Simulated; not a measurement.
**Dielectric response of CaF2 (111) films**

Aim: the electronic and static ε of fluorite CaF2 (111) from films of several thicknesses in a field.

Program: an electronic-structure code. Level of theory: plane-wave DFT, PBE, built-in PAW, in the first sound run; inputs show where later runs differ. Results are calculated unless marked as measured.

**What experiment says.**

“Microwave characterisation of CaF2 at cryogenic temperatures using a dielectric resonator technique” (2012, arxiv:1209.0110) reports for CaF2, fluorite, by TE011 dielectric resonator (Bridgman-grown crystal machined into a cylinder, 15 K): static dielectric constant (real relative permittivity at 29.25 GHz, 15 K) 6.483 ± 0.026 [Microwave value at 29.25 GHz; abstract gives 6.484 at 15 K; uncertainty dominated by …].

This is a report of a sequence of runs, with most program output left out.

## 1. Starting point

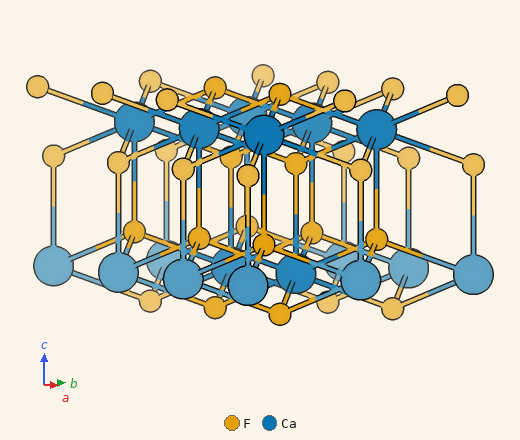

The cell as given, from the side, with the c axis up (fluorine orange, calcium blue). 2×1×1 cells are drawn. Some periodic images of atoms are drawn too.

The cell holds 6 atoms: 4 F and 2 Ca. Cell: a = 3.861 Å, b = 3.861 Å, c = 22.728 Å, α = 90.0°, β = 90.0°, γ = 120.0°. It derives from CaF2 (fluorite CaF2). Vacuum lies along c.

## 2. Relaxation, 6 atoms, units 2

The structure is relaxed first, because levels and dipoles at a surface follow the positions of the outer atoms.

File input.yaml:

```yaml
crystal:
  lattice:
    - [3.86080303, 0.0, 0.0]
    - [-1.93040151, 3.3435535, 0.0]
    - [0.0, 0.0, 22.7284987047]
  atoms:
    - { symbol: F, position: [0.66666667, 0.33333333, 0.3959786397] }
    - { symbol: Ca, position: [0.33333333, 0.66666667, 0.4306524265] }
    - { symbol: F, position: [0.0, 0.0, 0.4653262132] }
    - { symbol: F, position: [0.33333333, 0.66666667, 0.5346737868] }
    - { symbol: Ca, position: [0.0, 0.0, 0.5693475735] }
    - { symbol: F, position: [0.66666667, 0.33333333, 0.6040213603] }
kpoints:
  mp_grid: { grid: [12, 12, 1] }
hamiltonian:
  xc: pbe
scf:
  occupations: { method: fixed }
  convergence: { dr2_threshold: 1.0e-09 }
efield:
  axis: 3
  dipole_correction: true
  ramp_position: 0.97
  ramp_width: 0.06
relax:
  f_tol: 0.003
  max_steps: 100
output:
  write_potential: true
  write_density: true
  volumetric_format: npy
```

On the command line:

```sh
> dft run input.yaml --threads 4 --pin off --max-ram 16384MiB --backend cpu --events-out ev --progress --plain --runs-dir out
```

Elapsed: 11 s, on 4 threads of Arm Neoverse V1, shared host; peak memory 0.57 GiB; 42 s of CPU time.

Relaxation path:

```tsv
step	energy less that of the first step (eV)	largest force component (eV/Å)
1	0.0000	0.1706
2	-0.0093	0.0660
3	-0.0106	0.0024
```

The run keeps the 6 symmetry operations that it works with, so distortions that break them were not tested.

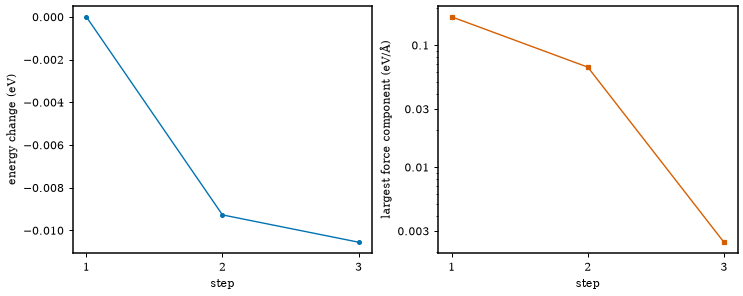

Energy and largest force along the relaxation.

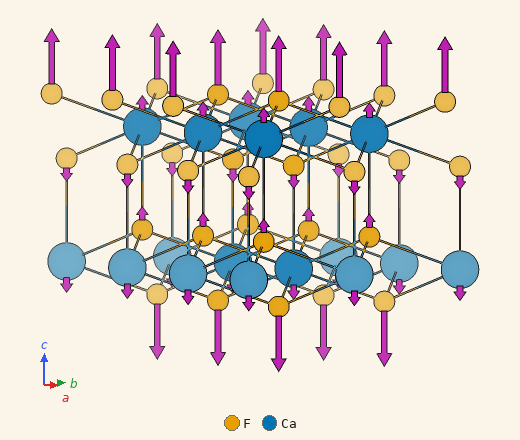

Displacements in the relaxation, exaggerated; the longest in the cell stands for 0.05 Å. 2×1×1 cells are drawn. Some periodic images of atoms are drawn too.

The atoms that moved most (Å):

```tsv
atom	dx	dy	dz	length
F6	0.000	0.000	0.055	0.055
F1	0.000	0.000	-0.055	0.055
Ca5	0.000	0.000	0.015	0.015
Ca2	0.000	0.000	-0.015	0.015
F4	0.000	0.000	-0.014	0.014
F3	0.000	0.000	0.014	0.014
```

Final coordinates:

```cif
data_structure
_symmetry_space_group_name_H-M 'P 1'
_symmetry_Int_Tables_number 1
_cell_length_a 3.8608
_cell_length_b 3.8608
_cell_length_c 22.7285
_cell_angle_alpha 90.000
_cell_angle_beta 90.000
_cell_angle_gamma 120.000
_cell_volume 293.40
loop_
_atom_site_label
_atom_site_type_symbol
_atom_site_fract_x
_atom_site_fract_y
_atom_site_fract_z
_atom_site_occupancy
F1 F 0.66667 0.33333 0.39358 1
Ca2 Ca 0.33333 0.66667 0.42999 1
F3 F 0.00000 0.00000 0.46594 1
F4 F 0.33333 0.66667 0.53406 1
Ca5 Ca 0.00000 0.00000 0.57001 1
F6 F 0.66667 0.33333 0.60642 1
```

Numbers from this step:

| Quantity | Value |
| --- | --- |
| gap on the k-mesh | 6.617 eV |
| dipole along the normal | 8.73e-8 e·Å |
| ionisation energy, upper face | 8.105 eV |
| electron affinity, upper face | 1.488 eV |

Running mean over 3.152 Å of the planar mean; the ramp of the sawtooth is left out. Table of electron's electrostatic potential energy less the highest filled level by z:

```tsv
z (Å)	electron's electrostatic potential energy less the highest filled level (eV)
3	8.10
4	8.10
5	8.10
6	8.09
7	7.68
8	4.67
9	1.00
10	-0.157
11	-0.0909
12	-0.0937
13	-0.134
14	1.88
15	5.70
16	7.96
17	8.10
18	8.10
19	8.10
```

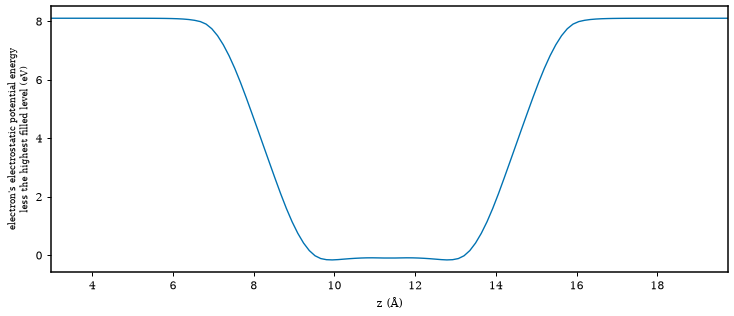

Electron's electrostatic potential energy less the highest filled level, plotted against z.

The relaxation took 3 steps and lowered the energy by 0.011 eV; the largest force on the free atoms ends at 0.0024 eV/Å.

The gap is 6.62 eV, with the valence edge 8.10 eV and the conduction edge 1.49 eV under the upper vacuum level.

## 3. The relaxed film, single point, 6 atoms, units 2

The film was relaxed beforehand; a single point on the relaxed positions gives its levels and potential.

input.yaml, the sections that differ from step 2:

```yaml
crystal:
  lattice:
    - [3.8608030283, -2.9e-09, 0.0]
    - [-1.9304015116, 3.3435535029, 0.0]
    - [0.0, 0.0, 22.7284987047]
  atoms:
    - { symbol: F, position: [0.6666666667, 0.3333333333, 0.3935778194] }
    - { symbol: Ca, position: [0.3333333333, 0.6666666667, 0.4299850704] }
    - { symbol: F, position: [0.0, 0.0, 0.465935651] }
    - { symbol: F, position: [0.3333333333, 0.6666666667, 0.5340643439] }
    - { symbol: Ca, position: [0.0, 0.0, 0.5700149327] }
    - { symbol: F, position: [0.6666666667, 0.3333333333, 0.6064221826] }
output:
  eigenvalues: true
  write_potential: true
  write_density: true
  volumetric_format: npy
# kpoints, hamiltonian, scf, efield: as in step 2
# relax: removed
```

Elapsed: 5.2 s, on 4 threads; peak memory 0.57 GiB.

Numbers from this step:

| Item | Value |
| --- | --- |
| gap on the k-mesh | 6.618 eV |
| dipole along the normal | 5.19e-7 e·Å |
| electron affinity, upper face | 1.486 eV |

Running mean over 3.152 Å of the planar mean; the ramp of the sawtooth is left out. Electron's electrostatic potential energy less the highest filled level against z:

```tsv
z (Å)	electron's electrostatic potential energy less the highest filled level (eV)
3	8.10
4	8.10
5	8.10
6	8.09
7	7.68
8	4.67
9	1.00
10	-0.157
11	-0.0908
12	-0.0937
13	-0.134
14	1.88
15	5.70
16	7.96
17	8.10
18	8.10
19	8.10
```

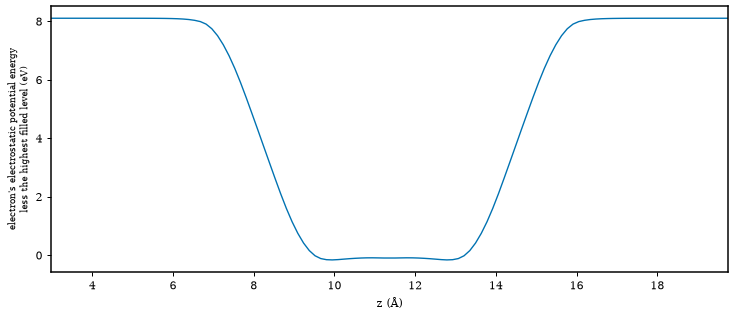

Electron's electrostatic potential energy less the highest filled level, plotted against z.

The gap is 6.62 eV, with the valence edge 8.10 eV and the conduction edge 1.49 eV under the upper vacuum level.

## 4. Atoms held, 6 atoms, units 2, field 0.05 V/Å

A sawtooth potential applies the field, turning back in the middle of the vacuum. With the dipole correction the typed value is the field outside the slab. The induced dipole is small, so the SCF threshold is tight.

Edit input.yaml of step 3 so:

```diff
@@ -18,3 +18,3 @@
   occupations: { method: fixed }
-  convergence: { dr2_threshold: 1.0e-09 }
+  convergence: { dr2_threshold: 1.0e-10 }
 efield:
@@ -24,4 +24,4 @@
   ramp_width: 0.06
+  amplitude: 0.05
 output:
-  eigenvalues: true
   write_potential: true
```

The job ended after 6 s (4 threads; peak memory 0.57 GiB; 23 s of CPU time).

Numbers from this step:

| Item | Value |
| --- | --- |
| gap on the k-mesh | 6.584 eV |
| dipole along the normal | 0.01339 e·Å |

The dipole is 0.0134 e·Å, and the gap on the mesh 6.584 eV.

## 5. Single point, 6 atoms, units 2, field -0.05 V/Å

Edit input.yaml of step 4 so:

```diff
@@ -24,3 +24,3 @@
   ramp_width: 0.06
-  amplitude: 0.05
+  amplitude: -0.05
 output:
```

Run time: 6 s. Hardware: 4 threads; peak memory 0.57 GiB.

The dipole is -0.0134 e·Å, and the gap on the mesh 6.584 eV.

## 6. Response with the atoms held, 6 atoms, units 2

This step: plane-wave DFT, PBE, built-in PAW; response to a field along the normal, atoms held.

The two fields give this film's response with the atoms held: the electronic part.

This step gave:

| Quantity | Value |
| --- | --- |
| equivalent conductor thickness p/(ε₀AE) | 3.754 Å |
| distance between the outer atoms | 4.838 Å |
| thickness | 6.305 Å |

Local field over the applied field, running mean. From the potentials at -0.05 and 0.05 V/Å; running mean over 3.152 Å, taken twice. Table of local field over applied field by z:

```tsv
z (Å)	local field over applied field
4	1.000
5	0.994
6	0.960
7	0.871
8	0.728
9	0.578
10	0.478
11	0.437
12	0.444
13	0.499
14	0.616
15	0.770
16	0.902
17	0.974
18	0.997
```

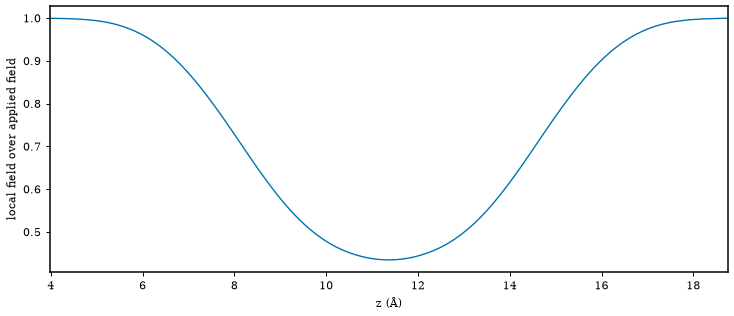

Local field over applied field, plotted against z.

The induced electron density oscillates, so the rows of the table below give means over windows of 1 Å about each position, cut where the curve ends. Its maxima inside the range that stand out by 2 % of the span (Å: e/Å³ per V/Å): 8.2: 0.00246, 9.1: 0.00213, 9.8: 5.7e-5, 10.8: 3.4e-4, 11.5: 1.8e-4, 12.4: 0.00178, 13.1: 6.1e-5, 13.9: -9.2e-4. Its minima: 8.8: 9.3e-4, 9.7: -6.1e-5, 10.4: -0.00178, 11.2: -1.8e-4, 11.9: -3.4e-4, 12.9: -5.7e-5, 13.6: -0.00213, 14.5: -0.00246.

Electrons, planar mean, per unit field. Table of induced electron density by z; means over each step:

```tsv
z (Å)	induced electron density (e/Å³ per V/Å)
4	2.9e-7
5	2.8e-6
6	3.8e-5
7	3.8e-4
8	0.00185
9	0.00134
10	-5.9e-4
11	-1.5e-4
12	5.8e-4
13	-6.1e-5
14	-0.00174
15	-0.00141
16	-2.1e-4
17	-1.9e-5
18	-1.4e-6
```

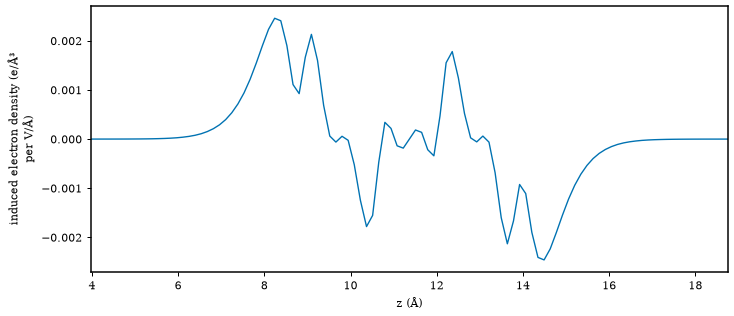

Induced electron density, plotted against z.

By hand: between -0.05 and 0.05 V/Å the dipole changes by 0.02678 e·Å, a slope of 0.2678 e·Å²/V. A perfect conductor of thickness t has p = ε₀AEt, so t = 180.95 × 0.2678 / 12.909 = 3.75 Å (e/ε₀ = 180.95 V·Å, A in Å²).

The induced dipole is that of a conductor 3.75 Å thick.

## 7. Field on, atoms free, 6 atoms, field 0.05 V/Å

This step: plane-wave DFT, PBE, built-in PAW.

Now the atoms may follow the field. A weak field makes forces of meV/Å to tens of meV/Å, so the force tolerance is set well below the usual one.

Edit input.yaml of step 5 so:

```diff
@@ -24,3 +24,6 @@
   ramp_width: 0.06
-  amplitude: -0.05
+  amplitude: 0.05
+relax:
+  f_tol: 0.0006
+  max_steps: 70
 output:
```

The job ended after 16 s (4 threads; peak memory 0.55 GiB; 60 s of CPU time).

Hardly anything moved in the relaxation; the energy changed by under 0.2 meV an atom.

Numbers from this step:

- gap on the k-mesh: 6.611 eV
- dipole along the normal: 0.02242 e·Å

The relaxation took 5 steps and lowered the energy by 2.3e-4 eV; the largest force on the free atoms ends at 2.1e-4 eV/Å.

The dipole is 0.0224 e·Å, and the gap on the mesh 6.611 eV.

## 8. Relaxing in the field, 6 atoms, field -0.05 V/Å

The opposite sign, again from the field-free geometry; the difference of the two cancels what relaxes without a field.

Edit input.yaml of step 7 so:

```diff
@@ -24,3 +24,3 @@
   ramp_width: 0.06
-  amplitude: 0.05
+  amplitude: -0.05
 relax:
```

Wall time 15 s (4 threads); peak memory 0.55 GiB.

Hardly anything moved in the relaxation; the energy changed by under 0.2 meV an atom.

The relaxation took 5 steps and lowered the energy by 2.3e-4 eV; the largest force on the free atoms ends at 2.1e-4 eV/Å.

The dipole is -0.0224 e·Å, and the gap on the mesh 6.611 eV.

## 9. Response with the atoms relaxed, 6 atoms, units 2

This step: plane-wave DFT, PBE, built-in PAW; response to a field along the normal, atoms relaxed.

The two relaxed runs give the static response.

Numbers from this step:

| Quantity | Value |
| --- | --- |
| equivalent conductor thickness p/(ε₀AE) | 6.286 Å |
| distance between the outer atoms | 4.840 Å |

Local field over the applied field, running mean. From the potentials at -0.05 and 0.05 V/Å; running mean over 3.152 Å, taken twice. Table of local field over applied field by z:

```tsv
z (Å)	local field over applied field
4	0.999
6	0.942
8	0.527
10	0.0809
12	0.0711
14	0.367
16	0.887
18	0.996
```

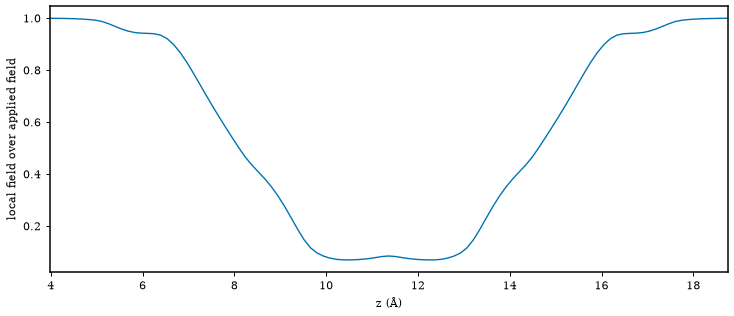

Local field over applied field, plotted against z.

The induced dipole is that of a conductor 6.29 Å thick.

## 10. Relaxing the film, 9 atoms, units 3

This step: plane-wave DFT, PBE, built-in PAW.

System of this step: CaF2 (111), 3 units. The cell holds 9 atoms: 6 F and 3 Ca. Its edges and angles: a = 3.861 Å, b = 3.861 Å, c = 25.881 Å, α = 90.0°, β = 90.0°, γ = 120.0°. It derives from CaF2 (fluorite CaF2). Vacuum lies along c.

The next thickness, treated alike, so that differences show the interior and the faces cancel.

File input.yaml:

```yaml
crystal:
  lattice:
    - [3.86080303, 0.0, 0.0]
    - [-1.93040151, 3.3435535, 0.0]
    - [0.0, 0.0, 25.8808311744]
  atoms:
    - { symbol: F, position: [0.66666667, 0.33333333, 0.3477477187] }
    - { symbol: Ca, position: [0.33333333, 0.66666667, 0.378198175] }
    - { symbol: F, position: [0.0, 0.0, 0.4086486312] }
    - { symbol: F, position: [0.33333333, 0.66666667, 0.4695495437] }
    - { symbol: Ca, position: [0.0, 0.0, 0.5] }
    - { symbol: F, position: [0.66666667, 0.33333333, 0.5304504563] }
    - { symbol: F, position: [0.0, 0.0, 0.5913513688] }
    - { symbol: Ca, position: [0.66666667, 0.33333333, 0.621801825] }
    - { symbol: F, position: [0.33333333, 0.66666667, 0.6522522813] }
kpoints:
  mp_grid: { grid: [12, 12, 1] }
hamiltonian:
  xc: pbe
scf:
  occupations: { method: fixed }
  convergence: { dr2_threshold: 1.0e-09 }
efield:
  axis: 3
  dipole_correction: true
  ramp_position: 0.97
  ramp_width: 0.06
relax:
  f_tol: 0.003
  max_steps: 100
output:
  write_potential: true
  write_density: true
  volumetric_format: npy
```

The job ended after 26 s (4 threads; peak memory 0.73 GiB; 1.7 min of CPU time).

Step by step:

```tsv
step	energy less that of the first step (eV)	largest force component (eV/Å)
1	0.0000	0.1692
2	-0.0127	0.0634
3	-0.0143	0.0195
4	-0.0145	0.0080
5	-0.0145	0.0011
```

The run keeps the 6 symmetry operations that it works with, so distortions that break them were not tested.

The atoms that moved most (Å):

```tsv
atom	dx	dy	dz	length
F1	0.000	0.000	-0.087	0.087
F9	0.000	0.000	0.087	0.087
Ca8	0.000	0.000	0.046	0.046
Ca2	0.000	0.000	-0.046	0.046
F4	0.000	0.000	-0.026	0.026
F6	0.000	0.000	0.026	0.026
F7	0.000	0.000	0.022	0.022
F3	0.000	0.000	-0.022	0.022
```

The relaxation took 5 steps and lowered the energy by 0.014 eV; the largest force on the free atoms ends at 0.0011 eV/Å.

The gap is 6.70 eV, with the valence edge 8.13 eV and the conduction edge 1.43 eV under the upper vacuum level.

## 11. Single point on the relaxed film, 9 atoms, units 3

input.yaml, the sections that differ from step 10:

```yaml
crystal:
  lattice:
    - [3.8608030283, -2.9e-09, 0.0]
    - [-1.9304015116, 3.3435535029, 0.0]
    - [0.0, 0.0, 25.8808311744]
  atoms:
    - { symbol: F, position: [0.6666666667, 0.3333333333, 0.3443817084] }
    - { symbol: Ca, position: [0.3333333333, 0.6666666667, 0.3764016362] }
    - { symbol: F, position: [0.0, 0.0, 0.4077834409] }
    - { symbol: F, position: [0.3333333333, 0.6666666667, 0.4685588816] }
    - { symbol: Ca, position: [0.0, 0.0, 0.5] }
    - { symbol: F, position: [0.6666666667, 0.3333333333, 0.5314411181] }
    - { symbol: F, position: [0.0, 0.0, 0.5922165592] }
    - { symbol: Ca, position: [0.6666666667, 0.3333333333, 0.6235983641] }
    - { symbol: F, position: [0.3333333333, 0.6666666667, 0.6556182915] }
output:
  eigenvalues: true
  write_potential: true
  write_density: true
  volumetric_format: npy
  elf: true
# kpoints, hamiltonian, scf, efield: as in step 10
# relax: removed
```

Wall time 9.4 s (4 threads); peak memory 0.79 GiB; 37 s of CPU time.

The gap is 6.70 eV, with the valence edge 8.13 eV and the conduction edge 1.43 eV under the upper vacuum level.

## 12. Single point, 9 atoms, units 3, field 0.05 V/Å

Edit input.yaml of step 11 so:

```diff
@@ -21,3 +21,3 @@
   occupations: { method: fixed }
-  convergence: { dr2_threshold: 1.0e-09 }
+  convergence: { dr2_threshold: 1.0e-10 }
 efield:
@@ -27,4 +27,4 @@
   ramp_width: 0.06
+  amplitude: 0.05
 output:
-  eigenvalues: true
   write_potential: true
@@ -32,2 +32 @@
   volumetric_format: npy
-  elf: true
```

The job ended after 11 s (4 threads; peak memory 0.77 GiB).

The dipole is 0.0198 e·Å, and the gap on the mesh 6.588 eV.

## 13. Atoms held, 9 atoms, units 3, field -0.05 V/Å

Edit input.yaml of step 12 so:

```diff
@@ -27,3 +27,3 @@
   ramp_width: 0.06
-  amplitude: 0.05
+  amplitude: -0.05
 output:
```

Wall time 11 s (4 threads); peak memory 0.77 GiB; 44 s of CPU time.

The dipole is -0.0198 e·Å, and the gap on the mesh 6.588 eV.

## 14. Response with the atoms held, 9 atoms, units 3

This step: plane-wave DFT, PBE, built-in PAW; response to a field along the normal, atoms held.

Local field over the applied field, running mean. From the potentials at -0.05 and 0.05 V/Å; running mean over 3.152 Å, taken twice. Local field over applied field against z:

```tsv
z (Å)	local field over applied field
6	0.959
8	0.723
10	0.479
12	0.437
14	0.437
16	0.487
18	0.742
20	0.965
```

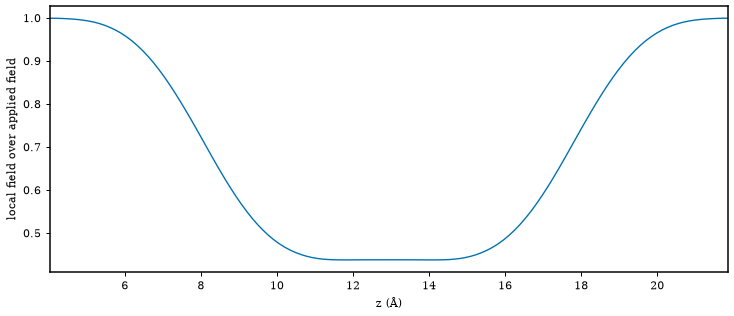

Local field over applied field, plotted against z.

The induced dipole is that of a conductor 5.55 Å thick.

(Part 1 of 3 ends here.)

[Logs are printed without paths, hosts, clocks, repeated set-up lines and the standing remarks that a program may print on its own settings, such as how far it seeks lower states.]

[Hosts, paths, dates, database ids (printed as entryN), source tags and the programs' standing remarks are cut or masked in the printed files.]

[Maps of the electrostatic potential energy from the program leave out the sawtooth potential of an applied field or a dipole correction, so their vacuum need not be flat; planar profiles and work functions include it.]
